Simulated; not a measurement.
**Geometry relaxation of Co (part 1 of 2)**

The run: geometry relaxation of Co (P6₃/mmc, 2 atoms in the cell). Method and program: DFT PBE+D3(BJ), scalar-relativistic, plane waves, PAW, spin-polarised.

The structure derives from an entry of the Crystallography Open Database. Figures and captions count atoms from 1; the log counts them from 0 in places.

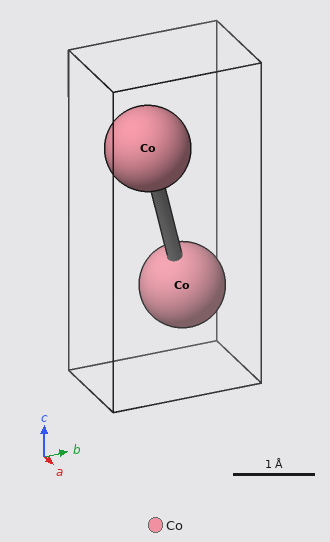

**Figure 1.** The input geometry (ball-and-stick view of the cell of the calculation, seen slightly off an axis). An atom can appear more than once, as a periodic image. Near neighbours in the periodic cell (some may lie outside the picture): Co has 12 Co at 2.51 to 2.52 Å.

**Input file**
```yaml
crystal:
  lattice:
    - [2.5190008694, 0.0, 0.0]
    - [-1.2595004347, 2.1815187451, 0.0]
    - [0.0, 0.0, 4.091]
  atoms:
    - { symbol: Co, position: [0.3333333333, 0.6666666667, 0.25], spin: 1.95 }
    - { symbol: Co, position: [0.6666666667, 0.3333333333, 0.75], spin: 1.95 }
basis:
  ecutwfc: 420
kpoints:
  mp_grid: { grid: [12, 12, 6] }
hamiltonian:
  xc: pbe
  dispersion: d3bj
scf:
  occupations: { method: gaussian, width: 0.1 }
output:
  forces: true
  stress: true
  eigenvalues: true
  populations: true
magnetization:
  spin_polarized: true
relax:
  adjacent_minimum: "off"
  f_tol: 0.05
  max_steps: 80
  cell: { stress_tol: 0.5 }
```

Command:
```bash
dft run input.yaml --threads 4 --pin off --max-ram 10240MiB --backend cpu --events-out ev --progress --plain --runs-dir out
```

**What the program printed**
```
Engine: dft, x86_64-unknown-linux-gnu
Pseudopotentials: kind: paw
Pseudopotential: Co, paw, valence charge 17, recommended cutoff 420 eV (normal), Co.paw
Functional definition: PBE
  parameter kappa = 0.804
  parameter beta = 0.06672455060314922
  exchange = pbe_x(kappa = kappa, mu = beta*pi^2/3)
  correlation = pbe_c(beta = beta)
Crystal: 2 atoms, lattice volume = 22.481 Å³
Basis set: ecut = 420 eV, 451 PW (Γ), exchange–correlation on 36×36×60 points (8 copies of the dense FFT grid, shifted against one another)
Bands: 23, of which v1, the nominal top of the filled ones, is band 17 counted from 1 (16 counted from 0)
Symmetry: 24 space group operations
Space group: P63/mmc (ITA 194), of the structure as read, at distance tolerance 2.8e-5 Å
Magnetic group: BNS 194.263 (UNI 1493), of the structure as read, at distance tolerance 2.8e-5 Å
k-points: 76 of 864
Non-local potential: Co, projectors of the file, l = 0: 3, l = 1: 2, l = 2: 3, l = 3: 1
PAW form: soft (Blöchl's): semilocal exchange-correlation on the pseudo side does not see the compensation charge
PAW one-centre angular grid: Co, 590 points (default); XC on 64 Gauss nodes
Initial density: superposition of atomic densities (chi_scale 0.1, normalization cell)
Starting moments: Σ|m| = 3.9 μB on 2 of 2 sites
Initial wavefunctions: pseudopotential atomic-orbital guess
Functional: x = pbe(κ = 0.804, μ = 0.2195149727645171), c = pbe(β = 0.06672455060314922)
SCF iter   1: F=—  HF=-10252.489724 eV  |F-HF|=—  |Δ(HF+E_count)|=         —  Δρ=8.88e-2 (↑3.83e-2 ↓8.88e-2)  dr2=2.08e0  dr2_m=1.46e-1  M=3.576 μB ∫|m|=3.741 μB  β_m=0.30  ethr=3.10e-3  ⟨swp⟩=5.0  Hψ=12839  notcnv=0
Mixer restart at iter 1: flushing history
preconditioner: auto → none  [metal: Δε(μ)=0.027 eV  Ē_g=8.909 eV  σ=0.100 eV  W_gap=0.15  n_scr=8 (ndim 8)  ℏωp=33.2 eV  f_vac=0.000  D(μ)=1.88/eV (n_scr^D=22)  sad-step TF]
SCF iter   2: F=—  HF=-10251.859925 eV  |F-HF|=—  |Δ(HF+E_count)|=   6.30e-1  Δρ=3.37e-2 (↑1.28e-2 ↓3.37e-2)  dr2=1.36e-1  dr2_m=9.36e-2  M=3.529 μB ∫|m|=3.749 μB  β_m=0.36  ethr=3.10e-3  ⟨swp⟩=2.5  Hψ=6225  notcnv=0  defer=202
SCF iter   3: F=—  HF=-10252.403695 eV  |F-HF|=—  |Δ(HF+E_count)|=         —  Δρ=1.69e-2 (↑1.69e-2 ↓7.34e-3)  dr2=1.42e-2  dr2_m=2.51e-2  M=3.462 μB ∫|m|=3.726 μB  β_m=0.36  ethr=4.01e-4  ⟨swp⟩=2.1  Hψ=4444  notcnv=0  defer=203
Mixer restart at iter 3: flushing history
SCF iter   4: F=—  HF=-10252.728325 eV  |F-HF|=—  |Δ(HF+E_count)|=   3.25e-1  Δρ=1.18e-2 (↑1.18e-2 ↓4.53e-3)  dr2=8.54e-3  dr2_m=1.20e-2  M=3.455 μB ∫|m|=3.736 μB  β_m=0.65  ethr=4.17e-5  ⟨swp⟩=2.5  Hψ=6571  notcnv=0  defer=203
SCF iter   5: F=—  HF=-10253.071056 eV  |F-HF|=—  |Δ(HF+E_count)|=   3.43e-1  Δρ=4.63e-3 (↑3.78e-3 ↓4.63e-3)  dr2=1.06e-2  dr2_m=3.37e-4  M=3.412 μB ∫|m|=3.729 μB  β_m=0.83  ethr=2.51e-5  ⟨swp⟩=2.0  Hψ=6909  notcnv=0  defer=203
SCF iter   6: F=—  HF=-10253.097494 eV  |F-HF|=—  |Δ(HF+E_count)|=   2.64e-2  Δρ=6.73e-3 (↑6.73e-3 ↓4.46e-3)  dr2=1.28e-2  dr2_m=3.43e-4  M=3.393 μB ∫|m|=3.720 μB  β_m=0.64  ethr=2.51e-5  ⟨swp⟩=2.0  Hψ=7287  notcnv=0  defer=189
SCF iter   7: F=—  HF=-10253.088466 eV  |F-HF|=—  |Δ(HF+E_count)|=   9.03e-3  Δρ=2.68e-3 (↑2.68e-3 ↓2.59e-3)  dr2=3.62e-3  dr2_m=4.59e-5  M=3.397 μB ∫|m|=3.720 μB  β_m=0.65  ethr=2.51e-5  ⟨swp⟩=2.0  Hψ=7173  notcnv=0  defer=194
SCF iter   8: F=—  HF=-10253.092635 eV  |F-HF|=—  |Δ(HF+E_count)|=   4.17e-3  Δρ=1.06e-3 (↑6.17e-4 ↓1.06e-3)  dr2=3.51e-4  dr2_m=2.00e-5  M=3.387 μB ∫|m|=3.715 μB  β_m=0.66  ethr=1.06e-5  ⟨swp⟩=2.1  Hψ=4960  notcnv=0  defer=187
SCF iter   9: F=—  HF=-10253.093025 eV  |F-HF|=—  |Δ(HF+E_count)|=   3.90e-4  Δρ=2.70e-4 (↑7.42e-5 ↓2.70e-4)  dr2=8.06e-6  dr2_m=5.18e-6  M=3.384 μB ∫|m|=3.712 μB  β_m=0.83  ethr=1.03e-6  ⟨swp⟩=2.2  Hψ=5242  notcnv=0  defer=187
SCF iter  10: F=—  HF=-10253.093039 eV  |F-HF|=—  |Δ(HF+E_count)|=   1.39e-5  Δρ=1.98e-5 (↑1.98e-5 ↓1.84e-5)  dr2=8.76e-9  dr2_m=6.23e-8  M=3.383 μB ∫|m|=3.711 μB  β_m=0.92  ethr=2.37e-8  ⟨swp⟩=2.0  Hψ=5878  notcnv=0  defer=187
SCF iter  11: F=-10253.093039 eV  HF=-10253.093039 eV  |F-HF|=1.54e-8  |Δ(HF+E_count)|=   3.32e-8  Δρ=1.05e-5 (↑4.22e-6 ↓1.05e-5)  dr2=2.19e-8  dr2_m=2.60e-9  M=3.383 μB ∫|m|=3.711 μB  ethr=2.58e-11  ⟨swp⟩=4.1  Hψ=12564  notcnv=0
SCF 1 converged in 11 iterations: F = -10253.093039 eV  dr2 = 2.19e-8
  greatest PAW one-centre occupation: 1.001 electrons in one spin orbital (limit 2), on the Co atom at site 1 (counted from 0), in its partial waves of l = 1
relax step   1: F+E_penalty+E_count = -10253.09303932 eV  Δ(F+E_penalty+E_count) = +0.000e0 eV  max|allowed force component| = 4.626e-17 eV/Å  Δτ_max = 0.0000 Å  P = -11.897 GPa  Ω = 22.481 Å³  (11 SCF iters, dr2 threshold 1.00e-7 eV, accepted)
Crystal: 2 atoms, lattice volume = 21.727 Å³
Basis set: ecut = 420 eV, 403 PW (Γ), exchange–correlation on 36×36×60 points (8 copies of the dense FFT grid, shifted against one another)
Initial density: handed on by an earlier stage of this run
Starting moments: Σ|m| = 3.9 μB on 2 of 2 sites; this step starts from the density that it was given
Initial wavefunctions: those handed on with the density
iter 1 solved again at ethr=6.05e-5 eV; its pass at ethr=3.10e-3 eV (dr2=2.06e-2 eV) is discarded
SCF iter   1: F=—  HF=-10253.138939 eV  |F-HF|=—  |Δ(HF+E_count)|=         —  Δρ=9.32e-3 (↑9.32e-3 ↓3.68e-3)  dr2=2.10e-2  dr2_m=2.21e-3  M=3.337 μB ∫|m|=3.649 μB  β_m=0.30  ethr=6.05e-5  ⟨swp⟩=1.0  Hψ=16854  notcnv=0
preconditioner: auto → none  [metal: Δε(μ)=0.011 eV  Ē_g=9.507 eV  σ=0.100 eV  W_gap=0.06  n_scr=8 (ndim 8)  ℏωp=33.8 eV  f_vac=0.000  D(μ)=1.98/eV (n_scr^D=22)]
SCF iter   2: F=—  HF=-10253.129283 eV  |F-HF|=—  |Δ(HF+E_count)|=   9.66e-3  Δρ=2.08e-3 (↑1.51e-3 ↓2.08e-3)  dr2=2.00e-4  dr2_m=4.65e-4  M=3.344 μB ∫|m|=3.657 μB  β_m=0.31  ethr=6.05e-5  ⟨swp⟩=2.0  Hψ=5601  notcnv=0
SCF iter   3: F=—  HF=-10253.130856 eV  |F-HF|=—  |Δ(HF+E_count)|=   1.57e-3  Δρ=2.04e-3 (↑1.18e-3 ↓2.04e-3)  dr2=1.13e-4  dr2_m=4.36e-4  M=3.339 μB ∫|m|=3.652 μB  β_m=0.65  ethr=5.88e-7  ⟨swp⟩=2.4  Hψ=5516  notcnv=0
SCF iter   4: F=—  HF=-10253.134599 eV  |F-HF|=—  |Δ(HF+E_count)|=   3.74e-3  Δρ=1.44e-3 (↑5.75e-4 ↓1.44e-3)  dr2=1.47e-4  dr2_m=1.92e-4  M=3.323 μB ∫|m|=3.639 μB  β_m=0.83  ethr=3.31e-7  ⟨swp⟩=2.0  Hψ=6128  notcnv=0
SCF iter   5: F=—  HF=-10253.135901 eV  |F-HF|=—  |Δ(HF+E_count)|=   1.30e-3  Δρ=4.64e-4 (↑2.04e-4 ↓4.64e-4)  dr2=7.00e-6  dr2_m=2.15e-5  M=3.309 μB ∫|m|=3.625 μB  β_m=0.91  ethr=3.31e-7  ⟨swp⟩=2.0  Hψ=6124  notcnv=0
SCF iter   6: F=—  HF=-10253.135935 eV  |F-HF|=—  |Δ(HF+E_count)|=   3.42e-5  Δρ=2.01e-4 (↑2.01e-4 ↓1.89e-4)  dr2=1.90e-5  dr2_m=7.00e-8  M=3.304 μB ∫|m|=3.619 μB  β_m=0.96  ethr=2.06e-8  ⟨swp⟩=2.4  Hψ=6347  notcnv=0
SCF iter   7: F=—  HF=-10253.135945 eV  |F-HF|=—  |Δ(HF+E_count)|=   9.48e-6  Δρ=7.72e-5 (↑5.79e-5 ↓7.72e-5)  dr2=2.35e-6  dr2_m=3.07e-8  M=3.305 μB ∫|m|=3.620 μB  β_m=0.98  ethr=2.06e-8  ⟨swp⟩=2.8  Hψ=6215  notcnv=0
SCF iter   8: F=—  HF=-10253.135946 eV  |F-HF|=—  |Δ(HF+E_count)|=   1.24e-6  Δρ=1.05e-5 (↑5.34e-6 ↓1.05e-5)  dr2=3.12e-8  dr2_m=1.98e-9  M=3.306 μB ∫|m|=3.621 μB  β_m=0.99  ethr=6.92e-9  ⟨swp⟩=2.2  Hψ=5273  notcnv=0
SCF iter   9: F=-10253.135946 eV  HF=-10253.135946 eV  |F-HF|=2.30e-9  |Δ(HF+E_count)|=   2.37e-8  Δρ=3.18e-6 (↑2.09e-6 ↓3.18e-6)  dr2=2.98e-9  dr2_m=7.29e-11  M=3.306 μB ∫|m|=3.621 μB  ethr=9.19e-11  ⟨swp⟩=1.8  Hψ=10792  notcnv=0
SCF 2 converged in 9 iterations: F = -10253.135946 eV  dr2 = 2.98e-9
relax step   2: F+E_penalty+E_count = -10253.13594588 eV  Δ(F+E_penalty+E_count) = -4.291e-2 eV  max|allowed force component| = 3.238e-17 eV/Å  Δτ_max = 0.0000 Å  P = -5.732 GPa  Ω = 21.727 Å³  energy of the carried Pulay correction = +8.659e-4 eV  (9 SCF iters, dr2 threshold 2.00e-7 eV, accepted)
Crystal: 2 atoms, lattice volume = 21.064 Å³
Basis set: ecut = 420 eV, 391 PW (Γ), exchange–correlation on 36×36×60 points (8 copies of the dense FFT grid, shifted against one another)
iter 1 solved again at ethr=5.35e-5 eV; its pass at ethr=3.10e-3 eV (dr2=1.82e-2 eV) is discarded
SCF iter   1: F=—  HF=-10253.149819 eV  |F-HF|=—  |Δ(HF+E_count)|=         —  Δρ=1.05e-2 (↑1.05e-2 ↓2.70e-3)  dr2=1.86e-2  dr2_m=4.40e-3  M=3.243 μB ∫|m|=3.545 μB  β_m=0.30  ethr=5.35e-5  ⟨swp⟩=1.0  Hψ=16908  notcnv=0
preconditioner: auto → none  [metal: Δε(μ)=0.007 eV  Ē_g=9.751 eV  σ=0.100 eV  W_gap=0.04  n_scr=8 (ndim 8)  ℏωp=34.3 eV  f_vac=0.000  D(μ)=2.04/eV (n_scr^D=22)]
SCF iter   2: F=—  HF=-10253.141311 eV  |F-HF|=—  |Δ(HF+E_count)|=   8.51e-3  Δρ=3.16e-3 (↑2.25e-3 ↓3.16e-3)  dr2=2.12e-4  dr2_m=1.24e-3  M=3.250 μB ∫|m|=3.553 μB  β_m=0.32  ethr=5.35e-5  ⟨swp⟩=2.0  Hψ=5609  notcnv=0
SCF iter   3: F=—  HF=-10253.143091 eV  |F-HF|=—  |Δ(HF+E_count)|=   1.78e-3  Δρ=2.88e-3 (↑1.95e-3 ↓2.88e-3)  dr2=1.02e-4  dr2_m=1.07e-3  M=3.242 μB ∫|m|=3.546 μB  β_m=0.59  ethr=6.24e-7  ⟨swp⟩=2.2  Hψ=5404  notcnv=0
SCF iter   4: F=—  HF=-10253.147129 eV  |F-HF|=—  |Δ(HF+E_count)|=   4.04e-3  Δρ=1.85e-3 (↑1.18e-3 ↓1.85e-3)  dr2=9.75e-5  dr2_m=4.35e-4  M=3.216 μB ∫|m|=3.523 μB  β_m=0.47  ethr=2.99e-7  ⟨swp⟩=2.0  Hψ=6131  notcnv=0
SCF iter   5: F=—  HF=-10253.148199 eV  |F-HF|=—  |Δ(HF+E_count)|=   1.07e-3  Δρ=7.20e-4 (↑7.20e-4 ↓6.15e-4)  dr2=2.59e-6  dr2_m=8.56e-5  M=3.199 μB ∫|m|=3.507 μB  β_m=0.73  ethr=2.87e-7  ⟨swp⟩=2.0  Hψ=6113  notcnv=0
SCF iter   6: F=—  HF=-10253.148272 eV  |F-HF|=—  |Δ(HF+E_count)|=   7.37e-5  Δρ=2.34e-4 (↑2.34e-4 ↓2.11e-4)  dr2=2.12e-5  dr2_m=2.92e-7  M=3.187 μB ∫|m|=3.495 μB  β_m=0.87  ethr=7.63e-9  ⟨swp⟩=3.1  Hψ=7217  notcnv=0
SCF iter   7: F=—  HF=-10253.148300 eV  |F-HF|=—  |Δ(HF+E_count)|=   2.82e-5  Δρ=5.63e-5 (↑2.23e-5 ↓5.63e-5)  dr2=2.05e-7  dr2_m=2.80e-7  M=3.190 μB ∫|m|=3.498 μB  β_m=0.86  ethr=7.63e-9  ⟨swp⟩=2.0  Hψ=6162  notcnv=0
SCF iter   8: F=—  HF=-10253.148301 eV  |F-HF|=—  |Δ(HF+E_count)|=   5.74e-7  Δρ=7.98e-6 (↑3.18e-7 ↓7.98e-6)  dr2=7.65e-9  dr2_m=3.03e-9  M=3.191 μB ∫|m|=3.498 μB  β_m=0.93  ethr=6.02e-10  ⟨swp⟩=2.0  Hψ=6145  notcnv=0
SCF iter   9: F=-10253.148301 eV  HF=-10253.148301 eV  |F-HF|=5.50e-9  |Δ(HF+E_count)|=   1.05e-8  Δρ=5.00e-6 (↑2.63e-6 ↓5.00e-6)  dr2=7.05e-9  dr2_m=3.61e-10  M=3.191 μB ∫|m|=3.498 μB  ethr=2.25e-11  ⟨swp⟩=1.0  Hψ=10248  notcnv=0
SCF 3 converged in 9 iterations: F = -10253.148301 eV  dr2 = 7.05e-9
relax step   3: F+E_penalty+E_count = -10253.14830106 eV  Δ(F+E_penalty+E_count) = -1.236e-2 eV  max|allowed force component| = 6.476e-17 eV/Å  Δτ_max = 0.0000 Å  P = +0.417 GPa  Ω = 21.064 Å³  energy of the carried Pulay correction = +1.653e-3 eV  (9 SCF iters, dr2 threshold 2.00e-7 eV, accepted)
Basis set: ecut = 420 eV, 391 PW (Γ), exchange–correlation on 36×36×54 points (8 copies of the dense FFT grid, shifted against one another)
Initial wavefunctions: pseudopotential atomic-orbital guess (no wavefunctions were taken with the density)
iter 1 solved again at ethr=2.77e-8 eV; its pass at ethr=3.10e-3 eV (dr2=9.43e-6 eV) is discarded
```

Run time: a run of the PBE+D3(BJ) cell relaxation behind this (2 atoms in its input) needed 4.8 s on 4 threads of Intel Xeon Platinum 8488C (Sapphire Rapids), with a peak memory of 0.43 GiB. The host was shared, and the program was a development build.
